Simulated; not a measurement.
# Phonons of LiPb under compression and expansion

LiPb in the cubic space group Pm3̄m; a = 3.514 Å. Phonons computed with PBEsol in the unnamed code at this volume V and at 0.97 and 1.03 V.

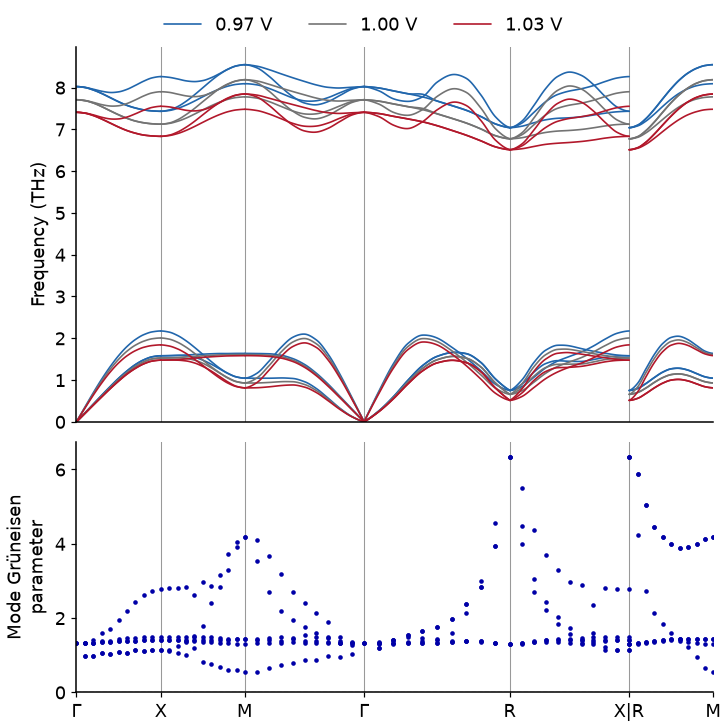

From 97 to 103 % of the volume the highest frequency goes from 8.55 THz to 7.85 THz. Every branch softens as the crystal expands. The lower panel gives the mode Grüneisen parameters, −d ln ω / d ln V, one dot for each branch and wavevector. Their median on this path is 1.40.

Measured cost of this study's runs, whether or not they are used above (unnamed code, PBEsol, LiPb, 2 atoms, cutoff 1006.8 eV), all on 4 threads of Arm Neoverse V2, shared host:

| run | k-mesh | q-mesh | runs | wall time |
| --- | --- | --- | --- | --- |
| SCF | 6×6×6 | – | 1 | 0.56 s |
| cell relaxation | 12×12×12 | – | 2 | 4.6 to 7.3 s each |
| DFPT phonons | 12×12×12 | – | 1 | 17 s |
| DFPT phonons | 12×12×12 | 4×4×4 | 3 | 5.6 to 7.1 min each |
| SCF | 12×12×12 | – | 3 | 1.7 to 1.9 s each |
